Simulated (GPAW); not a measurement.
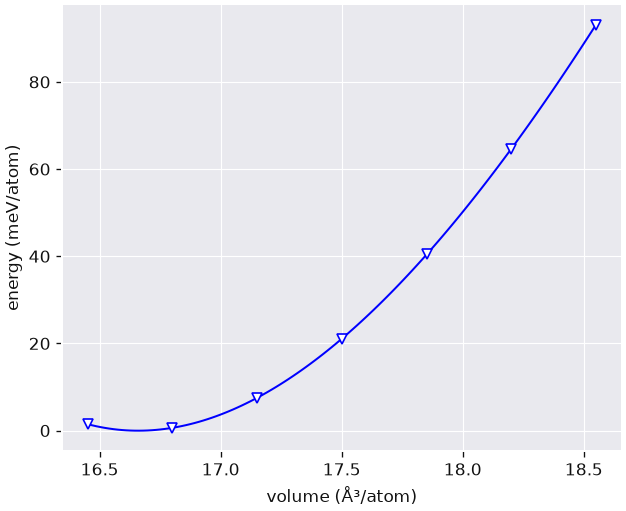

Plotted: energy against volume.

Calculation (GPAW 26.7.0): PAW DFT in plane waves, on a grid or in atomic orbitals, no spin polarisation; energies at scaled volumes of the given cell, shape and fractions fixed, counted from the fit's minimum, third-order Birch-Murnaghan fit. Level: LDA.

> For which of these solids was it computed?
A. Cs₂AgBiBr₆, Fm-3m (No. 225)
B. AgAu₃, I4/mmm (No. 139)
C. TiO, Pm-3m (No. 221)

B, AgAu₃: energy from 0.65 meV/atom to 93.16 meV/atom, V0 16.66 Å³/atom, B0 178 GPa. The others give: Cs₂AgBiBr₆, energy from 0.28 meV/atom to 36.52 meV/atom, V0 33.59 Å³/atom, B0 28.9 GPa; TiO, energy from 0 meV/atom to 104 meV/atom, V0 10.71 Å³/atom, B0 242 GPa.

For AgAu₃, limits of the calculation: coarse k mesh; spin-orbit coupling left out, heavy elements; shape and atomic fractions are frozen while scaling, which makes layered, chain and framework solids too stiff.

For Cs₂AgBiBr₆, limits of the calculation: outside data set cut short; spin-orbit coupling left out, heavy elements.

For TiO, limits of the calculation: the fit and the printed pressures don't fully agree, or the minimum lies near the end of the range.

Cost: 3 timed runs behind this (LDA equation of state; inputs of 4 to 10 atoms) took 4.7 to 8.9 min of wall time each, on one thread of various AMD EPYC and Arm Neoverse processors. The hosts were shared with other jobs, which can slow a run.
